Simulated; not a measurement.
# Monte Carlo simulation of the spins in CrCuO₂

CrCuO₂, trigonal, space group R3̄m (No. 166), a = 2.973 Å and c = 17.100 Å. Classical Heisenberg spins (432 of them), simulated by Monte Carlo with exchange couplings computed with PBEsol with a Hubbard term (U − J = 3.5 eV on Cr and 6.0 eV on Cu, a chosen value on which the result depends).

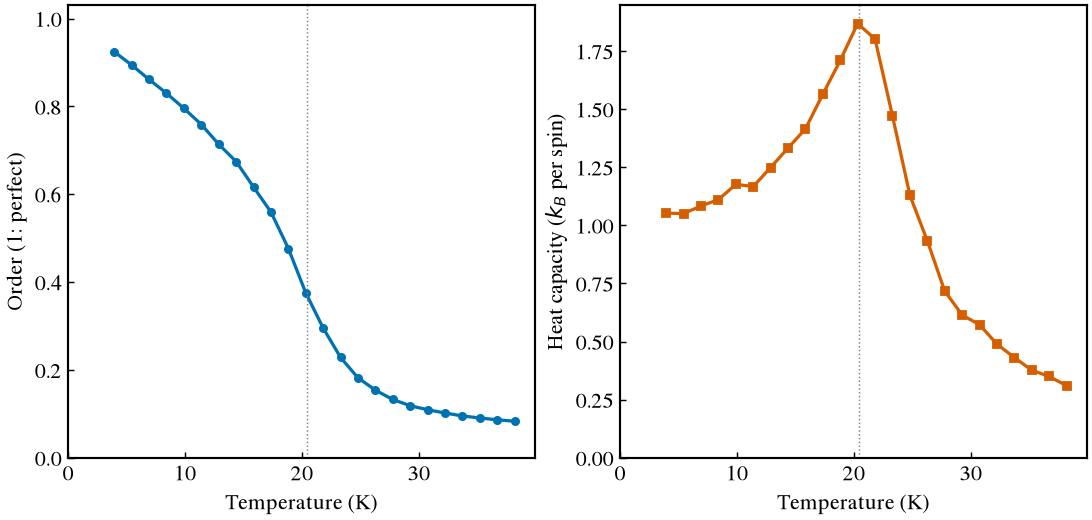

The heat capacity peaks near 20.4 K, where the antiferromagnetic order breaks down; the grid of temperatures makes this uncertain by some 1.5 K. Mean-field theory with the same couplings puts the transition at 33 K, about 60 % higher, because it leaves out the fluctuations of neighbouring spins. Couplings and temperature belong to the order that was computed; the real material may order differently. Above the peak a little order remains because the simulated piece of crystal is finite, and the scatter of the points is statistical. Towards low temperature the heat capacity tends to one k_B per spin, not to zero: the spins are classical vectors.

Cost of the run (SCF, exchange couplings and bands, from a saved state, PBEsol+U, spin-polarised, CrCuO2, 8 atoms, k-mesh 5×10×10, cutoff 420 eV): 6.2 min of wall time on 4 threads of Intel Xeon 6975P-C (Granite Rapids), shared host. The earlier runs whose files it reads are not counted.
